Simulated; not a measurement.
# Single-point calculation, with input and output: LiVS₂

The run: single-point calculation of LiVS₂ (P-3m1, 4 atoms in the cell). Method and program: DFT LDA, scalar-relativistic, plane waves, PAW, no spin polarisation.

The structure derives from an entry of the Crystallography Open Database. It belongs to a series of runs on one base structure; here: bands on a fine mesh, Fermi surface. Figures and captions count atoms from 1; the log counts them from 0 in places.

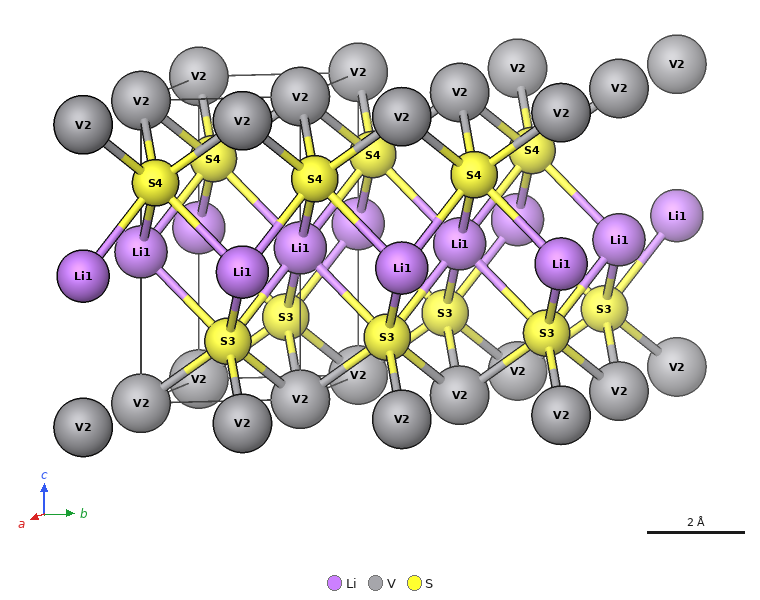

Fig. 1: The structure (ball-and-stick view of the cell of the calculation, repeated 2 × 3 × 1, seen slightly off an axis; atoms are numbered from 1 in the order of the input). An atom can appear more than once, as a periodic image.

Input
```yaml
crystal:
  lattice:
    - [3.3289422605, 0.0, 0.0]
    - [-1.6644711302, 2.8829485653, 0.0]
    - [0.0, 0.0, 6.328959927]
  atoms:
    - { symbol: Li, position: [0.0, 0.0, 0.5] }
    - { symbol: V, position: [0.0, 0.0, 0.0] }
    - { symbol: S, position: [0.3333333333, 0.6666666667, 0.2227615716] }
    - { symbol: S, position: [0.6666666667, 0.3333333333, 0.7772384284] }
basis:
  ecutwfc: 420
  ecutrho_ratio: 4
kpoints:
  mp_grid: { grid: [12, 12, 6] }
hamiltonian:
  xc: lda
scf:
  occupations: { method: gaussian, width: 0.05 }
output:
  forces: true
  stress: true
  eigenvalues: true
  eigenstates:
    nscf_kmesh: { grid: [16, 16, 8] }
    de_dk: true
    e_range: [-2.5, 2.5]
  write_density: true
  write_potential: true
  elf: true
  volumetric_format: npy
```

Command:
```bash
dft run input.yaml --threads 4 --pin off --max-ram 9216MiB --backend cpu --events-out ev --progress --plain --runs-dir out
```

The program's output
```
Engine: dft, x86_64-unknown-linux-gnu
Pseudopotentials: kind: paw
Pseudopotential: Li, paw, valence charge 3, recommended cutoff 420 eV (normal), Li.paw
Pseudopotential: V, paw, valence charge 13, recommended cutoff 420 eV (normal), V.paw
Pseudopotential: S, paw, valence charge 6, recommended cutoff 420 eV (normal), S.paw
Functional definition: SPW92
  exchange = slater_x
  correlation = pw_c
Crystal: 4 atoms, lattice volume = 60.740 Å³
Basis set: ecut = 420 eV, 1209 PW (Γ)
Bands: 18, of which v1, the nominal top of the filled ones, is band 14 counted from 1 (13 counted from 0)
Symmetry: 12 space group operations
Space group: P-3m1 (ITA 164), of the structure as read, at distance tolerance 3.9e-5 Å
k-points: 100 of 864
Non-local potential: Li, projectors of the file, l = 0: 3, l = 1: 2, l = 2: 1
Non-local potential: V, projectors of the file, l = 0: 3, l = 1: 2, l = 2: 3, l = 3: 1
Non-local potential: S, projectors of the file, l = 0: 2, l = 1: 2, l = 2: 2
PAW form: soft (Blöchl's): semilocal exchange-correlation on the pseudo side does not see the compensation charge
PAW frozen core: V, regenerated for the run's functional, and the local potential with it (the file was generated under x = pbe(κ = 0.804, μ = 0.2195149727645171), c = pbe(β = 0.06672455060314922))
PAW frozen core: S, regenerated for the run's functional, and the local potential with it (the file was generated under x = pbe(κ = 0.804, μ = 0.2195149727645171), c = pbe(β = 0.06672455060314922))
PAW one-centre angular grid: Li, 110 points (default); XC on 64 Gauss nodes
PAW one-centre angular grid: V, 590 points (default); XC on 64 Gauss nodes
PAW one-centre angular grid: S, 110 points (default); XC on 64 Gauss nodes
Initial density: superposition of atomic densities (neutral atoms: chi_scale 0, normalization atom), corrected by the library's trained network
Initial wavefunctions: pseudopotential atomic-orbital guess
Functional: x = slater, c = lda
SCF iter   1: F=—  HF=-4805.834207 eV  |F-HF|=—  |Δ(HF+E_count)|=         —  Δρ=8.23e-3  dr2=4.61e-2  ethr=1.77e-3  ⟨swp⟩=5.2  Hψ=8285  notcnv=0
preconditioner: auto → Kerker (q_TF=auto, 2.398 Å⁻¹)  [metal: Δε(μ)=0.031 eV  Ē_g=7.026 eV  σ=0.050 eV  W_gap=0.34  n_scr=22 (ndim 8)  ℏωp=20.2 eV  f_vac=0.000  D(μ)=1.59/eV (n_scr^D=4)]
SCF iter   2: F=—  HF=-4805.825108 eV  |F-HF|=—  |Δ(HF+E_count)|=   9.10e-3  Δρ=4.64e-3  dr2=1.80e-2  ethr=1.65e-4  ⟨swp⟩=1.8  Hψ=2762  notcnv=0
SCF iter   3: F=—  HF=-4805.821479 eV  |F-HF|=—  |Δ(HF+E_count)|=   3.63e-3  Δρ=1.04e-3  dr2=7.48e-4  ethr=6.43e-5  ⟨swp⟩=2.0  Hψ=1900  notcnv=0
SCF iter   4: F=—  HF=-4805.821355 eV  |F-HF|=—  |Δ(HF+E_count)|=   1.24e-4  Δρ=2.56e-4  dr2=6.02e-5  ethr=2.67e-6  ⟨swp⟩=2.1  Hψ=2436  notcnv=0
SCF iter   5: F=—  HF=-4805.821346 eV  |F-HF|=—  |Δ(HF+E_count)|=   8.92e-6  Δρ=9.25e-5  dr2=1.89e-5  ethr=2.15e-7  ⟨swp⟩=2.0  Hψ=2459  notcnv=0
SCF iter   6: F=—  HF=-4805.821341 eV  |F-HF|=—  |Δ(HF+E_count)|=   5.38e-6  Δρ=2.49e-5  dr2=1.80e-6  ethr=6.73e-8  ⟨swp⟩=2.1  Hψ=2354  notcnv=0
SCF iter   7: F=—  HF=-4805.821340 eV  |F-HF|=—  |Δ(HF+E_count)|=   4.72e-7  Δρ=8.85e-6  dr2=6.32e-8  ethr=6.44e-9  ⟨swp⟩=2.0  Hψ=2455  notcnv=0
SCF iter   8: F=—  HF=-4805.821340 eV  |F-HF|=—  |Δ(HF+E_count)|=   1.50e-8  Δρ=2.46e-6  dr2=4.65e-9  ethr=2.26e-10  ⟨swp⟩=2.0  Hψ=2696  notcnv=0
SCF iter   9: F=—  HF=-4805.821340 eV  |F-HF|=—  |Δ(HF+E_count)|=  3.64e-10  Δρ=5.15e-7  dr2=2.36e-10  ethr=1.66e-11  ⟨swp⟩=2.9  Hψ=2994  notcnv=0
SCF iter  10: F=—  HF=-4805.821340 eV  |F-HF|=—  |Δ(HF+E_count)|=  2.55e-11  Δρ=1.23e-7  dr2=1.33e-11  ethr=1.00e-12  ⟨swp⟩=2.1  Hψ=2504  notcnv=0
SCF iter  11: F=-4805.821340 eV  HF=-4805.821340 eV  |F-HF|=9.09e-13  |Δ(HF+E_count)|=  2.73e-12  Δρ=4.51e-8  dr2=2.02e-12  ethr=1.00e-12  ⟨swp⟩=5.0  Hψ=6507  notcnv=0
SCF 1 converged in 11 iterations: F = -4805.821340 eV  dr2 = 2.02e-12
  greatest PAW one-centre occupation: 1.000 electrons in one spin orbital (limit 2), on the Li atom at site 0 (counted from 0), in its partial waves of l = 0
```

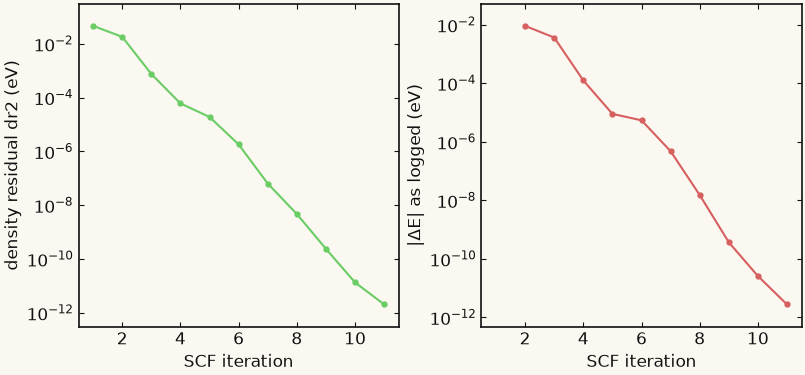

Fig. 2: Convergence of the self-consistent field: density residual dr2 and size of the energy change against the SCF iteration. The residual falls at every step.

```
NSCF: frozen V_eff on 213 k-points
SCF converged after 11 iterations
Free energy (F): -4805.821340 eV
Harris-Foulkes:  -4805.821340 eV  (|F-HF|=9.09e-13)
Internal energy: -4805.819445 eV  (E = F + TS)
E sigma→0 (E₀):  -4805.820393 eV
Entropy (-TS):   -0.001895 eV (-0.474 meV/atom)
Fermi energy:    9.038644 eV
--- Per-component energies (eV) ---
  E_band       = -300.979651
  E_kinetic    = 574.430698
  E_local      = -2088.442587  (includes V_loc(G=0)·N_el)
  E_nonlocal   = -15.838101
  E_hartree    = 902.772312
  E_xc         = -334.046164
  E_vxc        = -356.256800  (∫ρ·V_xc dr)
  E_paw        = -2217.384751  (= ΣΔE_a)
  E_vpaw       = -220.417700  (= ΣTr[D̂ρ^β])
  E_aug_tail   = 0.000269  (compensation charges beyond the density's cutoff)
  E_ewald      = -1627.963667
  E_core_change = 0.652545  (= ΣΔE_core)
  E_smearing   = -0.001895  (= −TS)
  E_closure    = 0.000000  (closes the sum)
  Σ components = -4805.821340   (vs F -4805.821340, Δ=0.00e0)
--- Forces (eV/Å), atoms counted from 1 ---
  atom   1  Li    -0.00000000     0.00000000     0.00000000
  atom   2  V     -0.00000000     0.00000000     0.00000000
  atom   3  S      0.00000000    -0.00000000     0.00467514
  atom   4  S      0.00000000     0.00000000    -0.00467514
  max |Σ_I F_I| component: 2.60e-18 eV/Å
--- Stress (GPa, compression-positive) ---
       -6.818760       0.000000       0.000000
        0.000000      -6.818760       0.000000
        0.000000       0.000000      -6.952526
  P = ⅓ Tr σ = -6.8633 GPa (-68.633 kbar)
--- Band table (eV; the first three rows and the last of 100) ---
  k-point 0: bands = ["-55.2286", "-36.4381", "-29.4352", "-29.4352", "-29.2882", "-5.7987", "-4.4767", "2.3890", "5.5280", "5.5280", "6.7668", "8.2498", "8.2498", "8.5995", "8.5995", "8.6053", "11.4996", "11.4996"]
  k-point 1: bands = ["-55.2286", "-36.4381", "-29.4352", "-29.4352", "-29.2882", "-5.7712", "-4.5269", "2.5562", "5.5301", "5.5301", "6.3304", "8.2398", "8.2398", "8.5966", "8.5966", "8.8475", "11.5234", "11.5234"]
  k-point 2: bands = ["-55.2286", "-36.4381", "-29.4352", "-29.4352", "-29.2882", "-5.7095", "-4.6329", "2.9723", "5.5344", "5.5344", "5.5476", "8.2205", "8.2205", "8.5901", "8.5901", "9.1506", "11.5721", "11.5721"]
  k-point 99: bands = ["-55.2186", "-36.4318", "-29.5027", "-29.5027", "-29.2676", "-3.7585", "-3.7585", "3.4821", "3.4821", "3.5900", "4.8093", "5.3779", "5.3779", "9.3034", "9.3034", "9.3190", "11.2355", "11.2355"]
--- Fermi surface from the table of eigenstates, both spin states counted (twice the sheets' area in a run without spin) ---
  How far the three rows differ hints at the mesh's error and does not bound it.
  reading                E - E_F (eV)   area (Å⁻²)  resistivity times mean free path along x, y, z (Ω·m²), under one mean free path over the surface
  by tetrahedra                0.0270       10.204  2.1991e-15  2.1991e-15  1.0885e-14
  by the states' slopes        0.0206       13.120  1.7096e-15  1.7096e-15  8.5033e-15
  on every second point        0.0057        8.251  2.7640e-15  2.7640e-15  1.1614e-14
```

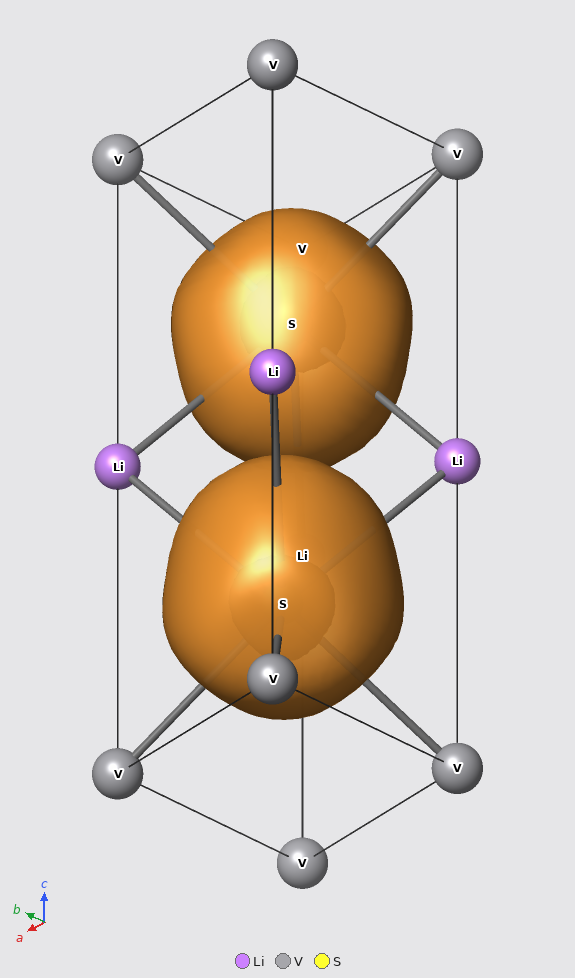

Fig. 3: Isosurface of the electron localisation function at 0.65 (orange), seen at an oblique angle. Only the valence region is drawn (cores and ρ < 0.01 e/Å³ removed). Sticks mark near contacts. The outline is the cell set on symmetry axes. Values along the shortest contacts: V–S (2.38 Å): the ELF is about 0.45 at the midpoint (no shared pair; the contact is polar). Li–S (2.60 Å): the ELF is about 0.70 at the midpoint (a polar contact without a shared pair, in a metal). Core electrons are frozen (PAW), so the fields are smoothed inside the atomic spheres.

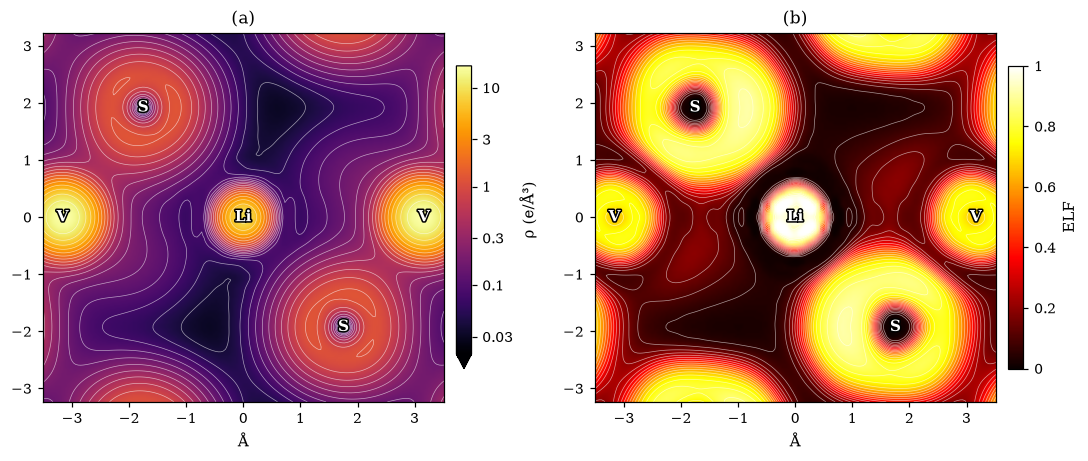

Fig. 4: (a) valence charge density (pseudo); (b) electron localisation function on the (110) plane of the conventional cell. The section cuts through Li, V and S sites. V–S (2.38 Å): the density is about 0.48 e/Å³ at the midpoint; the ELF is about 0.45 at the midpoint; a polar contact without a shared pair, in a metal. Li–S (2.60 Å): the density is about 0.21 e/Å³ at the midpoint; the ELF is about 0.70 at the midpoint; a polar contact without a shared pair, in a metal. Away from the nuclei the density in this plane falls to 0.03 e/Å³ at its lowest. The strong features right at Li and V lie inside the PAW spheres (semicore, d or f shells) and say nothing about bonding.

Key numbers

| quantity | value |
| --- | --- |
| outcome | converged |
| space group (tolerance 0.01 Å) | P-3m1 (164) |
| electrons treated | 28 |
| free energy | −4805.8213 eV |
| Fermi energy | 9.039 eV |
| gap on the k-point mesh | none (metallic) |
| pressure | −6.86 GPa |
| largest force (length of the vector) | 0.005 eV/Å |
| hardware | 4 threads of Intel Xeon (Granite Rapids), 12 GiB of memory available, shared host |
| wall time | 2.8 s (CPU time 9.6 s) |
| peak memory | 0.48 GiB |

Notes

The run has no spin polarisation, so a magnetic state may lie lower. The cell is under a tension of 6.9 GPa at this level, so it is not at its equilibrium volume.
